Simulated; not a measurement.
# C5H6: single points with varied inputs

Aim: run C5H6 under a spread of inputs, and see what each costs and gives.

Method: the settings change from run to run; program: unnamed code, Gaussian basis.

**1. The relaxed structure**

The structure was relaxed beforehand with PBE0-D4 in a triple-zeta def2 set.

11 atoms, charge 0, spin multiplicity 1.

Atoms are counted from 1 here; the program's logs count them from 0.

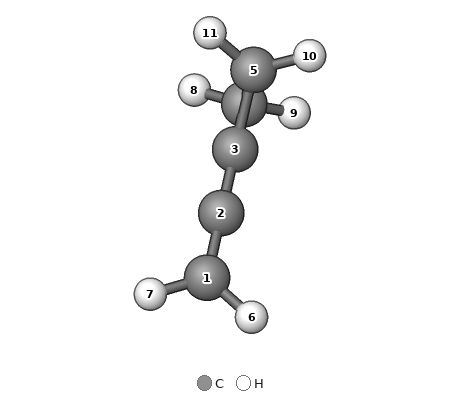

The structure; carbon grey, hydrogen white; atoms are numbered from 1 in the order of the file.

**2. r2SCAN50/def2-mTZVPP**

Set apart from the defaults: atoms shaken by 0.15 Å, D3(BJ) with three-body dispersion.

File in.yaml:

```yaml
crystal:
  periodic: [false, false, false]
  atoms:
    - {symbol: C, position_ang: [-0.759190, 2.229121, -0.860106]}
    - {symbol: C, position_ang: [-0.148347, 0.950719, -0.233941]}
    - {symbol: C, position_ang: [-0.035514, 0.062030, 0.246159]}
    - {symbol: C, position_ang: [-0.533462, -1.635493, 0.461688]}
    - {symbol: C, position_ang: [0.986042, -0.936197, 0.456882]}
    - {symbol: H, position_ang: [-0.771838, 3.018444, -0.150671]}
    - {symbol: H, position_ang: [-0.822020, 2.540008, -1.674993]}
    - {symbol: H, position_ang: [-0.601020, -2.026474, -0.374116]}
    - {symbol: H, position_ang: [-0.890457, -1.565568, 1.502011]}
    - {symbol: H, position_ang: [1.437435, -0.636327, 1.499772]}
    - {symbol: H, position_ang: [1.692634, -1.529283, -0.185530]}
basis:
  gaussian: {orbitals: def2-mTZVPP}
hamiltonian: {xc: {name: r2SCAN50}, dispersion: d3bjatm}
output: {forces: true}
```

Started as:

```console
$ dft run in.yaml --threads 2 --pin off --events-out ev --progress --plain --max-ram 4352MiB
```

What it wrote:

```text
Functional definition: r2SCAN50
  name "r2SCAN50"
  cite "Bursch, Neugebauer, Ehlert & Grimme, J. Chem. Phys. 156, 134105 (2022) doi:10.1063/5.0086040"
  cite "Furness, Kaplan, Ning, Perdew & Sun, J. Phys. Chem. Lett. 11, 8208 (2020) doi:10.1021/acs.jpclett.0c02405"
  cite "Furness, Kaplan, Ning, Perdew & Sun, J. Phys. Chem. Lett. 11, 9248 (2020) doi:10.1021/acs.jpclett.0c03077"
  parent r2scan
  parameter a = 0.5
  parameter k0 = 0.174
  parameter k1 = 0.065
  parameter a1 = 4.9479
  exchange = (1 - a)*r2scan_x(k0 = k0, k1 = k1, a1 = a1) + a*exact_x
  correlation = r2scan_c
1161 factors; integrals over basis functions are off by at most 1.1e-3 eV
mean field evaluation 1: about -5260.8701 eV, gradient 5.2e1 eV
mean field evaluation 2: about -5262.2449 eV, gradient 4.5e1 eV
mean field evaluation 4: about -5267.3151 eV, gradient 3.5e0 eV
mean field evaluation 8: about -5267.3559 eV, gradient 3.0e-1 eV
mean field evaluation 16: about -5267.3561 eV, gradient 1.6e-4 eV
mean field -5267.35613304 eV, -193.5717675472 hartree, gradient 3.7e-5 eV, S^2 0.000000; 0 other end points of the search recorded, 0 dependent functions left out
the calculation of the forces begins
reference -5267.35613918 eV, -193.5717677725 hartree; 18, 18 occupied and 107, 107 virtual orbitals, 1161 factors
Total energy: -5267.42541238 eV, -193.5743135157 hartree
Atom 0 at    -0.759190     2.229121    -0.860106 Å, force     4.352357    -9.707268    16.599502 eV/Å
Atom 1 at    -0.148347     0.950719    -0.233941 Å, force   -10.065736    42.293421   -22.520414 eV/Å
Atom 2 at    -0.035514     0.062030     0.246159 Å, force     5.816762   -38.206063    15.797333 eV/Å
Atom 3 at    -0.533462    -1.635493     0.461688 Å, force     5.453222     9.220768     9.812133 eV/Å
Atom 4 at     0.986042    -0.936197     0.456882 Å, force    -0.436299    -2.306527     3.981129 eV/Å
Atom 5 at    -0.771838     3.018444    -0.150671 Å, force    -0.201267     0.280858     0.723679 eV/Å
Atom 6 at    -0.822020     2.540008    -1.674993 Å, force    -0.652866     3.462986   -13.478676 eV/Å
Atom 7 at    -0.601020    -2.026474    -0.374116 Å, force    -2.026438    -4.065706    -7.438664 eV/Å
Atom 8 at    -0.890457    -1.565568     1.502011 Å, force    -0.544110    -1.238765    -1.537510 eV/Å
Atom 9 at     1.437435    -0.636327     1.499772 Å, force    -0.747394    -1.598694    -2.086949 eV/Å
Atom 10 at     1.692634    -1.529283    -0.185530 Å, force    -0.948230     1.864988     0.148436 eV/Å
Dipole moment:     0.197306    -0.430758     0.126378 e Å
```

It took 4.6 s on 2 threads of Arm Neoverse V1, shared host.

Largest force 48.961 eV/Å, dipole 2.36 D.

**3. r2SCAN/cc-pVDZ**

Options: charge -1, multiplicity 2, high accuracy.

File in.yaml:

```yaml
crystal:
  periodic: [false, false, false]
  atoms:
    - {symbol: C, position_ang: [-0.668842, 2.219076, -0.778406]}
    - {symbol: C, position_ang: [-0.310407, 1.036391, -0.363966]}
    - {symbol: C, position_ang: [0.042580, -0.127302, 0.044224]}
    - {symbol: C, position_ang: [-0.333068, -1.494131, 0.426497]}
    - {symbol: C, position_ang: [1.111343, -1.042429, 0.463428]}
    - {symbol: H, position_ang: [-0.932286, 3.005438, -0.078285]}
    - {symbol: H, position_ang: [-0.715206, 2.455026, -1.836758]}
    - {symbol: H, position_ang: [-0.633716, -2.177102, -0.361140]}
    - {symbol: H, position_ang: [-0.848017, -1.633643, 1.371261]}
    - {symbol: H, position_ang: [1.569386, -0.877420, 1.433071]}
    - {symbol: H, position_ang: [1.783632, -1.421003, -0.299427]}
basis:
  gaussian: {orbitals: cc-pVDZ}
total_charge: -1
magnetization: {spin_polarized: true, initial_magnetization: 1}
hamiltonian: {xc: {name: r2SCAN}}
accuracy: high
output: {forces: true}
```

Launched as before.

What it wrote:

```text
Functional definition: r2SCAN
  name "r2SCAN"
  cite "Furness, Kaplan, Ning, Perdew & Sun, J. Phys. Chem. Lett. 11, 8208 (2020) doi:10.1021/acs.jpclett.0c02405"
  cite "Furness, Kaplan, Ning, Perdew & Sun, J. Phys. Chem. Lett. 11, 9248 (2020) doi:10.1021/acs.jpclett.0c03077"
  parent r2scan
  parameter k0 = 0.174
  parameter k1 = 0.065
  parameter a1 = 4.9479
  exchange = r2scan_x(k0 = k0, k1 = k1, a1 = a1)
  correlation = r2scan_c
2341 factors; integrals over basis functions are off by at most 5.7e-9 eV
mean field evaluation 1: about -5268.0428 eV, gradient 3.4e1 eV
mean field evaluation 2: about -5255.4850 eV, gradient 5.2e1 eV
mean field evaluation 4: about -5274.2527 eV, gradient 4.7e0 eV
mean field evaluation 8: about -5274.4034 eV, gradient 2.0e-1 eV
mean field evaluation 16: about -5274.4038 eV, gradient 4.3e-3 eV
mean field evaluation 32: about -5274.4938 eV, gradient 1.4e-6 eV
mean field evaluation 64: about -5274.4642 eV, gradient 1.7e-1 eV
mean field -5274.49382813 eV, -193.8340730034 hartree, gradient 1.8e-8 eV, S^2 0.756253; 7 other end points of the search recorded, 0 dependent functions left out
the calculation of the forces begins
reference -5274.49383036 eV, -193.8340730853 hartree; 19, 18 occupied and 81, 82 virtual orbitals, 2341 factors
Total energy: -5274.49383036 eV, -193.8340730853 hartree
Atom 0 at    -0.668842     2.219076    -0.778406 Å, force     0.241710    -0.798558     0.279583 eV/Å
Atom 1 at    -0.310407     1.036391    -0.363966 Å, force    -1.034237     3.408742    -1.196457 eV/Å
Atom 2 at     0.042580    -0.127302     0.044224 Å, force     1.517045    -5.001645     1.753364 eV/Å
Atom 3 at    -0.333068    -1.494131     0.426497 Å, force     0.936045     1.835290    -0.459543 eV/Å
Atom 4 at     1.111343    -1.042429     0.463428 Å, force    -1.790681     0.981057    -0.529591 eV/Å
Atom 5 at    -0.932286     3.005438    -0.078285 Å, force    -0.397725     1.237212     0.431234 eV/Å
Atom 6 at    -0.715206     2.455026    -1.836758 Å, force    -0.204444     0.749238    -1.126739 eV/Å
Atom 7 at    -0.633716    -2.177102    -0.361140 Å, force    -0.383755    -1.089032    -0.683915 eV/Å
Atom 8 at    -0.848017    -1.633643     1.371261 Å, force    -0.600808    -0.538729     1.073511 eV/Å
Atom 9 at     1.569386    -0.877420     1.433071 Å, force     0.749835    -0.116676     1.107047 eV/Å
Atom 10 at     1.783632    -1.421003    -0.299427 Å, force     0.967014    -0.666899    -0.648495 eV/Å
Dipole moment:     0.074524    -0.245494     0.085954 e Å
```

Run time: 38 s. Hardware: 2 threads of Arm Neoverse V1, shared host; peak memory 0.51 GiB.

Largest force 5.513 eV/Å, ⟨S²⟩ 0.756.

**4. wB97M-V/pcseg-2**

Set apart from the defaults: multiplicity 3, relativity set to scalar.

in.yaml, as its differences from that of step 3:

```diff
@@ -15,7 +15,5 @@
 basis:
-  gaussian: {orbitals: cc-pVDZ}
-total_charge: -1
-magnetization: {spin_polarized: true, initial_magnetization: 1}
-hamiltonian: {xc: {name: r2SCAN}}
-accuracy: high
+  gaussian: {orbitals: pcseg-2}
+magnetization: {spin_polarized: true, initial_magnetization: 2}
+hamiltonian: {xc: {name: wB97M-V}, pseudopotentials: {relativity: scalar}}
 output: {forces: true}
```

The command is unchanged.

What it wrote:

```text
Functional definition: wB97M-V
  name "wB97M-V"
  cite "Mardirossian & Head-Gordon, J. Chem. Phys. 144, 214110 (2016) doi:10.1063/1.4952647"
  cite "Becke, J. Chem. Phys. 107, 8554 (1997) doi:10.1063/1.475007"
  cite "Vydrov & Van Voorhis, J. Chem. Phys. 133, 244103 (2010) doi:10.1063/1.3521275"
  # Of w^i u^j: cxij and so on, Table III.
  parameter omega = 0.3/bohr
  parameter cx = 0.15
  parameter cx01 = 1.007
  parameter cx10 = 0.259
  parameter css00 = 0.443
  parameter css04 = -1.437
  parameter css10 = -4.535
  parameter css20 = -3.390
  parameter css43 = 4.278
  parameter cos00 = 1.000
  parameter cos10 = 1.358
  parameter cos20 = 2.924
  parameter cos21 = -8.812
  parameter cos60 = -1.390
  parameter cos61 = 9.142
  parameter b = 6.0
  parameter c = 0.01
  gx(w, u) = 1 - cx + cx01*u + cx10*w
  gss(w, u) = css00 + css04*u^4 + css10*w + css20*w^2 + css43*w^4*u^3
  gos(w, u) = cos00 + cos10*w + (cos20 + cos21*u)*w^2 + (cos60 + cos61*u)*w^6
  exchange = spin_sum(e_x_unif_sr(omega)*gx(b97_w, b97_u_x)) + cx*exact_x_sr(omega) + exact_x_lr(omega)
  correlation = spin_sum(e_c_pw_mod_same_spin*gss(b97_w, b97_u_same))
      + integral(e_c_pw_mod_opposite_spin*gos(b97_w_opposite, b97_u_opposite)) + vv10(b, c)
1112 factors; their error is unknown
321 factors; integrals over basis functions are off by at most 1.3e-5 eV
mean field evaluation 1: about -5269.8704 eV, gradient 3.5e1 eV
mean field evaluation 2: about -5273.2165 eV, gradient 2.3e1 eV
mean field evaluation 4: about -5275.7375 eV, gradient 7.4e-1 eV
mean field evaluation 8: about -5275.7534 eV, gradient 5.4e-2 eV
mean field evaluation 16: about -5275.7152 eV, gradient 6.9e-4 eV
mean field evaluation 32: about -5276.4836 eV, gradient 8.6e-5 eV
mean field -5276.48358824 eV, -193.9071953389 hartree, gradient 9.4e-6 eV, S^2 2.012812; 4 other end points of the search recorded, 0 dependent functions left out
the calculation of the forces begins
reference -5276.48364918 eV, -193.9071975782 hartree; 19, 17 occupied and 215, 217 virtual orbitals, 1112 factors
Total energy: -5276.48364918 eV, -193.9071975782 hartree
Relativity: scalar
Atom 0 at    -0.668842     2.219076    -0.778406 Å, force    -2.630370     8.680458    -3.042474 eV/Å
Atom 1 at    -0.310407     1.036391    -0.363966 Å, force     3.124829   -10.316462     3.616115 eV/Å
Atom 2 at     0.042580    -0.127302     0.044224 Å, force    -1.044626     3.443380    -1.208145 eV/Å
Atom 3 at    -0.333068    -1.494131     0.426497 Å, force    -0.174471    -1.170753     0.345607 eV/Å
Atom 4 at     1.111343    -1.042429     0.463428 Å, force     0.795185    -0.869181     0.370781 eV/Å
Atom 5 at    -0.932286     3.005438    -0.078285 Å, force     0.023838    -0.056491    -0.241836 eV/Å
Atom 6 at    -0.715206     2.455026    -1.836758 Å, force    -0.034345     0.091300     0.229614 eV/Å
Atom 7 at    -0.633716    -2.177102    -0.361140 Å, force     0.041017     0.092913     0.056792 eV/Å
Atom 8 at    -0.848017    -1.633643     1.371261 Å, force     0.058991     0.047301    -0.088521 eV/Å
Atom 9 at     1.569386    -0.877420     1.433071 Å, force    -0.070913     0.005654    -0.092371 eV/Å
Atom 10 at     1.783632    -1.421003    -0.299427 Å, force    -0.089135     0.051882     0.054439 eV/Å
Dipole moment:     0.015115    -0.049381     0.017493 e Å
```

It took 75 s on 2 threads of Arm Neoverse V1, shared host; peak memory 1.1 GiB.

Largest force 11.370 eV/Å, dipole 0.26 D, ⟨S²⟩ 2.013.

**5. wPBEh/aug-cc-pVTZ**

in.yaml, as its differences from that of step 4:

```diff
@@ -15,5 +15,4 @@
 basis:
-  gaussian: {orbitals: pcseg-2}
-magnetization: {spin_polarized: true, initial_magnetization: 2}
-hamiltonian: {xc: {name: wB97M-V}, pseudopotentials: {relativity: scalar}}
+  gaussian: {orbitals: aug-cc-pVTZ}
+hamiltonian: {xc: {name: wPBEh}}
 output: {forces: true}
```

Same command.

What it wrote:

```text
Functional definition: wPBEh
  name "wPBEh"
  cite "Heyd, Scuseria & Ernzerhof, J. Chem. Phys. 118, 8207 (2003) doi:10.1063/1.1564060"
  cite "Krukau, Vydrov, Izmaylov & Scuseria, J. Chem. Phys. 125, 224106 (2006) doi:10.1063/1.2404663"
  cite "Heyd & Scuseria, J. Chem. Phys. 120, 7274 (2004) doi:10.1063/1.1668634"
  cite "Ernzerhof & Perdew, J. Chem. Phys. 109, 3313 (1998) doi:10.1063/1.476928"
  cite "Perdew, Burke & Ernzerhof, Phys. Rev. Lett. 77, 3865 (1996) doi:10.1103/PhysRevLett.77.3865"
  parent pbe
  parameter a = 0.25
  parameter omega = 0.11/bohr
  exchange = wpbe_x - a*pbe_x_sr(omega) + a*exact_x_sr(omega)
  correlation = pbe_c
1369 factors; their error is unknown
162 factors; integrals over basis functions are off by at most 1.8e-6 eV
mean field evaluation 1: about -5264.3297 eV, gradient 6.8e1 eV
mean field evaluation 2: about -5256.5682 eV, gradient 8.5e1 eV
mean field evaluation 4: about -5275.5381 eV, gradient 8.3e0 eV
mean field evaluation 8: about -5275.7162 eV, gradient 1.4e-1 eV
mean field evaluation 16: about -5275.6959 eV, gradient 6.1e-5 eV
mean field -5275.69586698 eV, -193.8782471165 hartree, gradient 1.7e-5 eV, S^2 0.000000; 0 other end points of the search recorded, 0 dependent functions left out
the calculation of the forces begins
reference -5275.69594171 eV, -193.8782498629 hartree; 18, 18 occupied and 350, 350 virtual orbitals, 1369 factors
Total energy: -5275.69594171 eV, -193.8782498629 hartree
Atom 0 at    -0.668842     2.219076    -0.778406 Å, force    -0.005985     0.019286    -0.007604 eV/Å
Atom 1 at    -0.310407     1.036391    -0.363966 Å, force     0.009036    -0.030776     0.011764 eV/Å
Atom 2 at     0.042580    -0.127302     0.044224 Å, force    -0.020315     0.067052    -0.023345 eV/Å
Atom 3 at    -0.333068    -1.494131     0.426497 Å, force    -0.030119    -0.040673     0.008966 eV/Å
Atom 4 at     1.111343    -1.042429     0.463428 Å, force     0.048115    -0.016482     0.011051 eV/Å
Atom 5 at    -0.932286     3.005438    -0.078285 Å, force     0.008296    -0.024838    -0.024385 eV/Å
Atom 6 at    -0.715206     2.455026    -1.836758 Å, force     0.000866    -0.005991     0.035148 eV/Å
Atom 7 at    -0.633716    -2.177102    -0.361140 Å, force     0.010228     0.023173     0.027903 eV/Å
Atom 8 at    -0.848017    -1.633643     1.371261 Å, force     0.017761     0.004029    -0.033086 eV/Å
Atom 9 at     1.569386    -0.877420     1.433071 Å, force    -0.015035    -0.007288    -0.034407 eV/Å
Atom 10 at     1.783632    -1.421003    -0.299427 Å, force    -0.022849     0.012508     0.027996 eV/Å
Dipole moment:     0.047299    -0.155553     0.054731 e Å
```

Wall time 17 s (2 threads of Arm Neoverse V1, shared host); peak memory 1.4 GiB.

Largest force 0.074 eV/Å, dipole 0.82 D.

**6. PBE0-DH/cc-pVTZ-DK**

in.yaml, as its differences from that of step 5:

```diff
@@ -15,4 +15,4 @@
 basis:
-  gaussian: {orbitals: aug-cc-pVTZ}
-hamiltonian: {xc: {name: wPBEh}}
+  gaussian: {orbitals: cc-pVTZ-DK}
+hamiltonian: {xc: {name: PBE0-DH}}
 output: {forces: true}
```

Launched as before.

What it wrote:

```text
Functional definition: PBE0-DH
  name "PBE0-DH"
  cite "Brémond & Adamo, J. Chem. Phys. 135, 024106 (2011) doi:10.1063/1.3604569"
  cite "Perdew, Burke & Ernzerhof, Phys. Rev. Lett. 77, 3865 (1996) doi:10.1103/PhysRevLett.77.3865"
  parameter a = 1/2
  parameter c = 1/8
  exchange = (1 - a)*pbe_x + a*exact_x
  correlation = (1 - c)*pbe_c + c*(mp2_os + mp2_ss)
1326 factors; integrals over basis functions are off by at most 1.0e-3 eV
mean field evaluation 1: about -5269.1223 eV, gradient 4.4e1 eV
mean field evaluation 2: about -5269.3370 eV, gradient 4.4e1 eV
mean field evaluation 4: about -5273.8263 eV, gradient 5.7e0 eV
mean field evaluation 8: about -5273.9086 eV, gradient 2.3e-1 eV
mean field evaluation 16: about -5273.9088 eV, gradient 7.9e-5 eV
mean field -5273.90879429 eV, -193.8125734062 hartree, gradient 2.9e-6 eV, S^2 0.000000; 0 other end points of the search recorded, 0 dependent functions left out
5 core orbitals not correlated: weight in the atoms' cores, before any rotation towards them, 1.000 or more for the frozen orbitals, at most 0.000 for the correlated occupied ones
reference -5273.90881242 eV, -193.8125740728 hartree; 13, 13 occupied and 216, 216 virtual orbitals, 1326 factors
second order -26.88931340 eV of doubles, -0.00000000 eV of singles
the calculation of the forces begins
Total energy: -5277.26997660 eV, -193.9360945780 hartree
Relativity: scalar
Atom 0 at    -0.668842     2.219076    -0.778406 Å, force    -0.008627     0.028041    -0.010688 eV/Å
Atom 1 at    -0.310407     1.036391    -0.363966 Å, force    -0.000270    -0.000007     0.001047 eV/Å
Atom 2 at     0.042580    -0.127302     0.044224 Å, force    -0.004289     0.014512    -0.004840 eV/Å
Atom 3 at    -0.333068    -1.494131     0.426497 Å, force    -0.029486    -0.025925     0.004421 eV/Å
Atom 4 at     1.111343    -1.042429     0.463428 Å, force     0.039376    -0.004538     0.006226 eV/Å
Atom 5 at    -0.932286     3.005438    -0.078285 Å, force     0.043690    -0.132811    -0.090400 eV/Å
Atom 6 at    -0.715206     2.455026    -1.836758 Å, force     0.013150    -0.055371     0.156297 eV/Å
Atom 7 at    -0.633716    -2.177102    -0.361140 Å, force     0.056002     0.109072     0.108468 eV/Å
Atom 8 at    -0.848017    -1.633643     1.371261 Å, force     0.086163     0.032549    -0.135422 eV/Å
Atom 9 at     1.569386    -0.877420     1.433071 Å, force    -0.082637    -0.021362    -0.140221 eV/Å
Atom 10 at     1.783632    -1.421003    -0.299427 Å, force    -0.113073     0.055839     0.105112 eV/Å
Dipole moment:     0.045350    -0.149134     0.052475 e Å
```

Wall time 20 s (2 threads of Arm Neoverse V1, shared host); peak memory 0.73 GiB.

Largest force 0.166 eV/Å, dipole 0.79 D.

**7. B97M-V/6-31++G****

This run has atoms shaken by 0.15 Å.

File in.yaml:

```yaml
crystal:
  periodic: [false, false, false]
  atoms:
    - {symbol: C, position_ang: [-0.539309, 2.551385, -1.051274]}
    - {symbol: C, position_ang: [-0.280947, 0.878258, -0.412897]}
    - {symbol: C, position_ang: [0.002133, 0.118902, -0.137752]}
    - {symbol: C, position_ang: [-0.237067, -1.262434, 0.689192]}
    - {symbol: C, position_ang: [1.122883, -0.810081, 0.187145]}
    - {symbol: H, position_ang: [-0.947153, 2.816325, 0.056257]}
    - {symbol: H, position_ang: [-0.387908, 2.533095, -1.812342]}
    - {symbol: H, position_ang: [-0.928447, -2.449940, -0.251029]}
    - {symbol: H, position_ang: [-0.818657, -1.547439, 1.285095]}
    - {symbol: H, position_ang: [1.756852, -0.948538, 1.503017]}
    - {symbol: H, position_ang: [1.808721, -1.332801, -0.231154]}
basis:
  gaussian: {orbitals: "6-31++G**"}
hamiltonian: {xc: {name: B97M-V}}
output: {forces: true}
```

Same command.

What it wrote:

```text
Functional definition: B97M-V
  name "B97M-V"
  cite "Mardirossian & Head-Gordon, J. Chem. Phys. 142, 074111 (2015) doi:10.1063/1.4907719"
  cite "Becke, J. Chem. Phys. 107, 8554 (1997) doi:10.1063/1.475007"
  cite "Vydrov & Van Voorhis, J. Chem. Phys. 133, 244103 (2010) doi:10.1063/1.3521275"
  # Of w^i u^j: cxij and so on, Table III.
  parameter cx00 = 1.000
  parameter cx01 = 1.308
  parameter cx02 = 1.901
  parameter cx10 = 0.416
  parameter cx11 = 3.070
  parameter css00 = 1.000
  parameter css02 = -1.855
  parameter css10 = -5.668
  parameter css32 = -20.497
  parameter css42 = -20.364
  parameter cos00 = 1.000
  parameter cos01 = 1.573
  parameter cos03 = -6.298
  parameter cos10 = 2.535
  parameter cos32 = -6.427
  parameter b = 6.0
  parameter c = 0.01
  gx(w, u) = cx00 + cx01*u + cx02*u^2 + (cx10 + cx11*u)*w
  gss(w, u) = css00 + css02*u^2 + css10*w + (css32*w^3 + css42*w^4)*u^2
  gos(w, u) = cos00 + cos01*u + cos03*u^3 + cos10*w + cos32*w^3*u^2
  exchange = spin_sum(e_x_unif_s*gx(b97_w, b97_u_x))
  correlation = spin_sum(e_c_pw_mod_same_spin*gss(b97_w, b97_u_same))
      + integral(e_c_pw_mod_opposite_spin*gos(b97_w_opposite, b97_u_opposite)) + vv10(b, c)
1326 factors; their error is unknown
mean field evaluation 1: about -5220.0383 eV, gradient 1.0e2 eV
mean field evaluation 2: about -4823.5779 eV, gradient 2.6e2 eV
mean field evaluation 4: about -5229.9873 eV, gradient 7.8e1 eV
mean field evaluation 8: about -5249.5585 eV, gradient 7.3e0 eV
mean field evaluation 16: about -5249.6572 eV, gradient 1.1e-2 eV
mean field -5249.65722406 eV, -192.9213446389 hartree, gradient 6.4e-5 eV, S^2 0.000000; 0 other end points of the search recorded, 1 dependent functions left out
the calculation of the forces begins
reference -5249.65735278 eV, -192.9213493690 hartree; 18, 18 occupied and 112, 112 virtual orbitals, 1326 factors
Total energy: -5249.65735278 eV, -192.9213493690 hartree
Atom 0 at    -0.539309     2.551385    -1.051274 Å, force    -5.485800    -7.048284    36.239149 eV/Å
Atom 1 at    -0.280947     0.878258    -0.412897 Å, force   -40.145638   111.657636   -42.350164 eV/Å
Atom 2 at     0.002133     0.118902    -0.137752 Å, force    39.812813  -105.430153    39.990910 eV/Å
Atom 3 at    -0.237067    -1.262434     0.689192 Å, force     8.718803     0.793267   -15.725632 eV/Å
Atom 4 at     1.122883    -0.810081     0.187145 Å, force    -4.695891     0.335036    10.621906 eV/Å
Atom 5 at    -0.947153     2.816325     0.056257 Å, force     1.051822     0.995488    -4.155198 eV/Å
Atom 6 at    -0.387908     2.533095    -1.812342 Å, force     4.806029     0.444781   -29.083021 eV/Å
Atom 7 at    -0.928447    -2.449940    -0.251029 Å, force     1.561915     2.661031     1.470583 eV/Å
Atom 8 at    -0.818657    -1.547439     1.285095 Å, force    -8.104102    -2.905247    10.501883 eV/Å
Atom 9 at     1.756852    -0.948538     1.503017 Å, force    -1.168934     1.836869    -3.205121 eV/Å
Atom 10 at     1.808721    -1.332801    -0.231154 Å, force     3.648981    -3.340425    -4.305294 eV/Å
Dipole moment:     0.165475    -0.313249     0.257631 e Å
```

It took 11 s on 2 threads of Arm Neoverse V1, shared host.

Largest force 125.987 eV/Å, dipole 2.10 D.

(Part 1 of 2 ends here.)
